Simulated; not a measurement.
# LiMg: energies, forces and stress near the listed structure

Aim: see how energy, forces, stress and gap of LiMg answer to moves of single atoms, random distortions, further strains and shifts, distortions that keep the symmetry. Nothing is relaxed unless a step says so.

Program: an electronic-structure code. Level of theory: DFT PBE, scalar-relativistic, plane waves, PAW. These are calculated values, not measurements.

**1. Starting point**

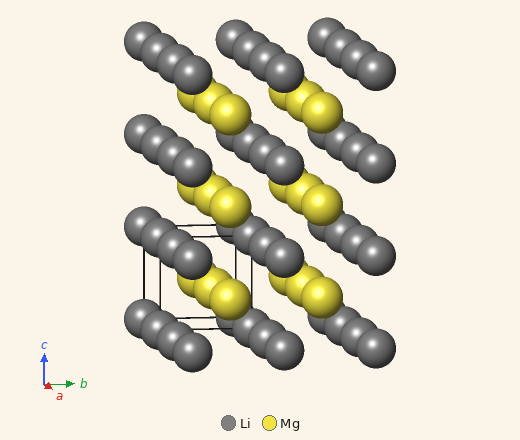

The starting structure, seen slightly off an axis (lithium grey, magnesium yellow). 3×2×3 cells are drawn. Atoms on the faces are drawn again on the opposite ones.

As a file:

```cif
data_structure
_symmetry_space_group_name_H-M 'P 1'
_symmetry_Int_Tables_number 1
_cell_length_a 3.4153
_cell_length_b 3.4153
_cell_length_c 3.4153
_cell_angle_alpha 90.000
_cell_angle_beta 90.000
_cell_angle_gamma 90.000
_cell_volume 39.84
loop_
_atom_site_label
_atom_site_type_symbol
_atom_site_fract_x
_atom_site_fract_y
_atom_site_fract_z
_atom_site_occupancy
Li1 Li 0.00000 0.00000 0.00000 1
Mg1 Mg 0.50000 0.50000 0.50000 1
```

The structure comes from the Materials Project (structure only).

**2. A distortion that keeps the symmetry**

The change: strain xx, yy, zz, yz, xz, xy = +2.7, +2.7, +2.7, +0.0, +0.0, +0.0 %.

input.yaml reads:

```yaml
crystal:
  lattice:
    - [3.5073007292, 0.0, 0.0]
    - [0.0, 3.5073007292, 0.0]
    - [0.0, 0.0, 3.5073007292]
  atoms:
    - { symbol: Li, position: [0.0, 0.0, 0.0] }
    - { symbol: Mg, position: [0.5, 0.5, 0.5] }
basis:
  ecutwfc: 420
kpoints:
  mp_grid: { grid: [12, 12, 12] }
hamiltonian:
  xc: pbe
scf:
  occupations: { method: gaussian, width: 0.1 }
output:
  forces: true
  stress: true
  eigenvalues: true
```

What it wrote (excerpt; [...] marks lines left out):

```text
Warning: RAYON_NUM_THREADS=1 ignored (pool sized by the plan → 1); use --threads N
[...]
Pseudopotentials: kind: paw
Pseudopotential: Li, paw, valence charge 3, recommended cutoff 420 eV (normal), Li.paw
Pseudopotential: Mg, paw, valence charge 10, recommended cutoff 420 eV (normal), Mg.paw
Functional definition: PBE
[...]
Crystal: 2 atoms, lattice volume = 43.144 Å³
Basis set: ecut = 420 eV, 847 PW (Γ), exchange–correlation on 48×48×48 points (8 copies of the dense FFT grid, shifted against one another)
Bands: 11, of which v1, the nominal top of the filled ones, is band 7 counted from 1 (6 counted from 0)
Symmetry: 48 space group operations
Space group: Pm-3m (ITA 221), of the structure as read, at distance tolerance 3.5e-5 Å
k-points: 84 of 1728
[...]
SCF iter   1: F=—  HF=-2128.603161 eV  |F-HF|=—  |Δ(HF+E_count)|=         —  Δρ=5.03e-4  dr2=7.63e-5  ethr=1.77e-3  ⟨swp⟩=5.0  Hψ=5471  notcnv=0
[...]
SCF iter   6: F=-2128.603056 eV  HF=-2128.603056 eV  |F-HF|=3.44e-10  |Δ(HF+E_count)|=   4.67e-9  Δρ=1.08e-6  dr2=1.44e-10  ethr=2.62e-11  ⟨swp⟩=2.6  Hψ=3044  notcnv=0
[...]
SCF converged after 6 iterations
Free energy (F): -2128.603056 eV
[...]
E sigma→0 (E₀):  -2128.601157 eV
Entropy (-TS):   -0.003797 eV (-1.899 meV/atom)
Fermi energy:    3.346461 eV
[...]
--- Forces (eV/Å), atoms counted from 1 ---
  atom   1  Li    -0.00000000    -0.00000000    -0.00000000
  atom   2  Mg     0.00000000    -0.00000000    -0.00000000
[...]
--- Stress (GPa, compression-positive) ---
       -1.485070      -0.000000       0.000000
       -0.000000      -1.485070       0.000000
        0.000000       0.000000      -1.485070
  P = ⅓ Tr σ = -1.4851 GPa (-14.851 kbar)
--- Band table (eV; the first three rows and the last of 84) ---
  k-point 0: bands = ["-72.6534", "-42.8904", "-39.4046", "-39.4046", "-39.4046", "-2.0516", "8.1633", "8.1633", "8.1633", "9.0521", "9.0521"]
[...]
```

Run time: 1.8 s. Hardware: 1 thread of an Arm CPU, shared host; peak memory 0.3 GiB.

**3. A change within the space group**

What differs from the listed cell: strain xx, yy, zz, yz, xz, xy = +4.4, +4.4, +4.4, +0.0, +0.0, +0.0 %.

input.yaml: that of step 2 with these lines changed.

```diff
@@ -2,5 +2,5 @@
   lattice:
-    - [3.5073007292, 0.0, 0.0]
-    - [0.0, 3.5073007292, 0.0]
-    - [0.0, 0.0, 3.5073007292]
+    - [3.5640634473, 0.0, 0.0]
+    - [0.0, 3.5640634473, 0.0]
+    - [0.0, 0.0, 3.5640634473]
   atoms:
```

What it wrote (excerpt; [...] marks lines left out):

```text
Warning: RAYON_NUM_THREADS=1 ignored (pool sized by the plan → 1); use --threads N
[...]
[... 4 set-up lines as earlier in the session ...]
[...]
Crystal: 2 atoms, lattice volume = 45.273 Å³
Basis set: ecut = 420 eV, 895 PW (Γ), exchange–correlation on 48×48×48 points (8 copies of the dense FFT grid, shifted against one another)
Bands: 11, of which v1, the nominal top of the filled ones, is band 7 counted from 1 (6 counted from 0)
[... 1 set-up line as earlier in the session ...]
Space group: Pm-3m (ITA 221), of the structure as read, at distance tolerance 3.6e-5 Å
k-points: 84 of 1728
[...]
SCF iter   1: F=—  HF=-2128.577409 eV  |F-HF|=—  |Δ(HF+E_count)|=         —  Δρ=5.11e-4  dr2=8.17e-5  ethr=1.77e-3  ⟨swp⟩=5.1  Hψ=5476  notcnv=0
[...]
SCF iter   6: F=-2128.577355 eV  HF=-2128.577355 eV  |F-HF|=7.10e-9  |Δ(HF+E_count)|=   2.97e-8  Δρ=4.78e-6  dr2=3.16e-9  ethr=4.25e-10  ⟨swp⟩=3.3  Hψ=3506  notcnv=0
[...]
SCF converged after 6 iterations
Free energy (F): -2128.577355 eV
[...]
E sigma→0 (E₀):  -2128.575270 eV
Entropy (-TS):   -0.004169 eV (-2.085 meV/atom)
Fermi energy:    3.083218 eV
[...]
--- Forces (eV/Å), atoms counted from 1 ---
  atom   1  Li    -0.00000000     0.00000000     0.00000000
  atom   2  Mg     0.00000000    -0.00000000     0.00000000
[...]
--- Stress (GPa, compression-positive) ---
       -2.343928      -0.000000       0.000000
        0.000000      -2.343928      -0.000000
        0.000000      -0.000000      -2.343928
  P = ⅓ Tr σ = -2.3439 GPa (-23.439 kbar)
--- Band table (eV; the first three rows and the last of 84) ---
  k-point 0: bands = ["-73.0017", "-43.2499", "-39.7536", "-39.7536", "-39.7536", "-2.1903", "7.7336", "7.7336", "7.7336", "8.6769", "8.6769"]
[...]
```

Wall time 1.8 s (1 thread of an Arm CPU, shared host); peak memory 0.3 GiB.

**4. A change within the space group**

The change: strain xx, yy, zz, yz, xz, xy = +3.2, +3.2, +3.2, +0.0, +0.0, +0.0 %.

input.yaml: that of step 3 with these lines changed.

```diff
@@ -2,5 +2,5 @@
   lattice:
-    - [3.5640634473, 0.0, 0.0]
-    - [0.0, 3.5640634473, 0.0]
-    - [0.0, 0.0, 3.5640634473]
+    - [3.5231819951, 0.0, 0.0]
+    - [0.0, 3.5231819951, 0.0]
+    - [0.0, 0.0, 3.5231819951]
   atoms:
@@ -20 +20,2 @@
   eigenvalues: true
+  populations: true
```

What it wrote (excerpt; [...] marks lines left out):

```text
Warning: RAYON_NUM_THREADS=1 ignored (pool sized by the plan → 1); use --threads N
[...]
[... 4 set-up lines as earlier in the session ...]
[...]
Crystal: 2 atoms, lattice volume = 43.733 Å³
Basis set: ecut = 420 eV, 847 PW (Γ), exchange–correlation on 48×48×48 points (8 copies of the dense FFT grid, shifted against one another)
Bands: 11, of which v1, the nominal top of the filled ones, is band 7 counted from 1 (6 counted from 0)
[... 2 set-up lines as earlier in the session ...]
k-points: 84 of 1728
[...]
SCF iter   1: F=—  HF=-2128.597205 eV  |F-HF|=—  |Δ(HF+E_count)|=         —  Δρ=5.08e-4  dr2=7.95e-5  ethr=1.77e-3  ⟨swp⟩=5.1  Hψ=5481  notcnv=0
[...]
SCF iter   6: F=-2128.597113 eV  HF=-2128.597113 eV  |F-HF|=3.38e-10  |Δ(HF+E_count)|=   6.06e-9  Δρ=1.07e-6  dr2=1.43e-10  ethr=3.41e-11  ⟨swp⟩=2.6  Hψ=3047  notcnv=0
[...]
SCF converged after 6 iterations
Free energy (F): -2128.597113 eV
[...]
E sigma→0 (E₀):  -2128.595171 eV
Entropy (-TS):   -0.003883 eV (-1.942 meV/atom)
Fermi energy:    3.271506 eV
[...]
--- Forces (eV/Å), atoms counted from 1 ---
  atom   1  Li    -0.00000000     0.00000000     0.00000000
  atom   2  Mg     0.00000000    -0.00000000     0.00000000
[...]
--- Stress (GPa, compression-positive) ---
       -1.746596       0.000000       0.000000
        0.000000      -1.746596      -0.000000
        0.000000      -0.000000      -1.746596
  P = ⅓ Tr σ = -1.7466 GPa (-17.466 kbar)
--- Band table (eV; the first three rows and the last of 84) ---
  k-point 0: bands = ["-72.7530", "-42.9920", "-39.5044", "-39.5044", "-39.5044", "-2.0917", "8.0407", "8.0407", "8.0407", "8.9451", "8.9451"]
[...]
--- Löwdin populations: 2 sites ---
  site symbol       q [e]
     0     Li      3.1209
     1     Mg      9.2952
  spilling = 0.044918 (of n_electrons = 13.000000)
```

Run time: 2.3 s. Hardware: 1 thread of an Arm CPU, shared host; peak memory 0.3 GiB.

Per atom:

| atom | Löwdin electrons |
| --- | --- |
| Li1 | 3.12 |
| Mg2 | 9.30 |

The Löwdin counts miss 0.58 of the 13 electrons, which the atomic orbitals do not span, so they are no charges.

**5. A distortion that keeps the symmetry**

The change: strain xx, yy, zz, yz, xz, xy = +2.6, +2.6, +2.6, +0.0, +0.0, +0.0 %.

input.yaml: that of step 4 with these lines changed.

```diff
@@ -2,5 +2,5 @@
   lattice:
-    - [3.5231819951, 0.0, 0.0]
-    - [0.0, 3.5231819951, 0.0]
-    - [0.0, 0.0, 3.5231819951]
+    - [3.5055247597, 0.0, 0.0]
+    - [0.0, 3.5055247597, 0.0]
+    - [0.0, 0.0, 3.5055247597]
   atoms:
@@ -20,2 +20 @@
   eigenvalues: true
-  populations: true
```

What it wrote (excerpt; [...] marks lines left out):

```text
Warning: RAYON_NUM_THREADS=1 ignored (pool sized by the plan → 1); use --threads N
[...]
[... 4 set-up lines as earlier in the session ...]
[...]
Crystal: 2 atoms, lattice volume = 43.078 Å³
Basis set: ecut = 420 eV, 847 PW (Γ), exchange–correlation on 48×48×48 points (8 copies of the dense FFT grid, shifted against one another)
Bands: 11, of which v1, the nominal top of the filled ones, is band 7 counted from 1 (6 counted from 0)
[... 2 set-up lines as earlier in the session ...]
k-points: 84 of 1728
[...]
SCF iter   1: F=—  HF=-2128.603766 eV  |F-HF|=—  |Δ(HF+E_count)|=         —  Δρ=5.02e-4  dr2=7.60e-5  ethr=1.77e-3  ⟨swp⟩=5.0  Hψ=5471  notcnv=0
[...]
SCF iter   6: F=-2128.603657 eV  HF=-2128.603657 eV  |F-HF|=3.41e-10  |Δ(HF+E_count)|=   4.41e-9  Δρ=1.08e-6  dr2=1.43e-10  ethr=2.48e-11  ⟨swp⟩=2.6  Hψ=3044  notcnv=0
[...]
SCF converged after 6 iterations
Free energy (F): -2128.603657 eV
[...]
E sigma→0 (E₀):  -2128.601763 eV
Entropy (-TS):   -0.003789 eV (-1.894 meV/atom)
Fermi energy:    3.354913 eV
[...]
--- Forces (eV/Å), atoms counted from 1 ---
  atom   1  Li    -0.00000000     0.00000000    -0.00000000
  atom   2  Mg     0.00000000    -0.00000000    -0.00000000
[...]
--- Stress (GPa, compression-positive) ---
       -1.454780       0.000000       0.000000
       -0.000000      -1.454780       0.000000
        0.000000      -0.000000      -1.454780
  P = ⅓ Tr σ = -1.4548 GPa (-14.548 kbar)
--- Band table (eV; the first three rows and the last of 84) ---
  k-point 0: bands = ["-72.6421", "-42.8789", "-39.3933", "-39.3933", "-39.3933", "-2.0471", "8.1772", "8.1772", "8.1772", "9.0642", "9.0642"]
[...]
```

Run time: 1.8 s. Hardware: 1 thread of an Arm CPU, shared host; peak memory 0.3 GiB.

**6. A single atom displaced**

What differs from the listed cell: atom 1 (Li) moved by 0.15 Å.

input.yaml reads:

```yaml
crystal:
  lattice:
    - [3.415326, 0.0, 0.0]
    - [0.0, 3.415326, 0.0]
    - [0.0, 0.0, 3.415326]
  atoms:
    - { symbol: Li, position: [0.0439196727, 0.0, 0.0] }
    - { symbol: Mg, position: [0.5, 0.5, 0.5] }
basis:
  ecutwfc: 420
kpoints:
  mp_grid: { grid: [10, 10, 10] }
hamiltonian:
  xc: pbe
scf:
  occupations: { method: gaussian, width: 0.1 }
output:
  forces: true
  stress: true
  eigenvalues: true
```

What it wrote (excerpt; [...] marks lines left out):

```text
Warning: RAYON_NUM_THREADS=1 ignored (pool sized by the plan → 1); use --threads N
[...]
[... 4 set-up lines as earlier in the session ...]
[...]
Crystal: 2 atoms, lattice volume = 39.838 Å³
Basis set: ecut = 420 eV, 751 PW (Γ), exchange–correlation on 48×48×48 points (8 copies of the dense FFT grid, shifted against one another)
Bands: 11, of which v1, the nominal top of the filled ones, is band 7 counted from 1 (6 counted from 0)
Symmetry: 8 space group operations
Space group: P4mm (ITA 99), of the structure as read, at distance tolerance 3.4e-5 Å
k-points: 126 of 1000 (time reversal used)
[...]
SCF iter   1: F=—  HF=-2128.601248 eV  |F-HF|=—  |Δ(HF+E_count)|=         —  Δρ=5.50e-4  dr2=1.30e-4  ethr=1.77e-3  ⟨swp⟩=5.1  Hψ=8237  notcnv=0
[...]
SCF iter   6: F=-2128.601039 eV  HF=-2128.601039 eV  |F-HF|=1.27e-11  |Δ(HF+E_count)|=  7.46e-11  Δρ=2.14e-7  dr2=6.83e-12  ethr=1.46e-12  ⟨swp⟩=1.7  Hψ=4219  notcnv=0
[...]
SCF converged after 6 iterations
Free energy (F): -2128.601039 eV
[...]
E sigma→0 (E₀):  -2128.600023 eV
Entropy (-TS):   -0.002032 eV (-1.016 meV/atom)
Fermi energy:    3.823262 eV
[...]
--- Forces (eV/Å), atoms counted from 1 ---
  atom   1  Li    -0.30643864     0.00000000     0.00000000
  atom   2  Mg     0.30643915    -0.00000000     0.00000000
[...]
--- Stress (GPa, compression-positive) ---
        0.308336      -0.000000       0.000000
       -0.000000       0.580611       0.000000
        0.000000       0.000000       0.580611
  P = ⅓ Tr σ = 0.4899 GPa (4.899 kbar)
--- Band table (eV; the first three rows and the last of 126) ---
  k-point 0: bands = ["-72.0416", "-42.2975", "-38.7917", "-38.7915", "-38.7915", "-1.7980", "8.9025", "8.9025", "8.9191", "9.6976", "9.7181"]
[...]
```

It took 3.9 s on 1 thread of an Arm CPU, shared host; peak memory 0.33 GiB.

(Continued in part 2 of 2.)
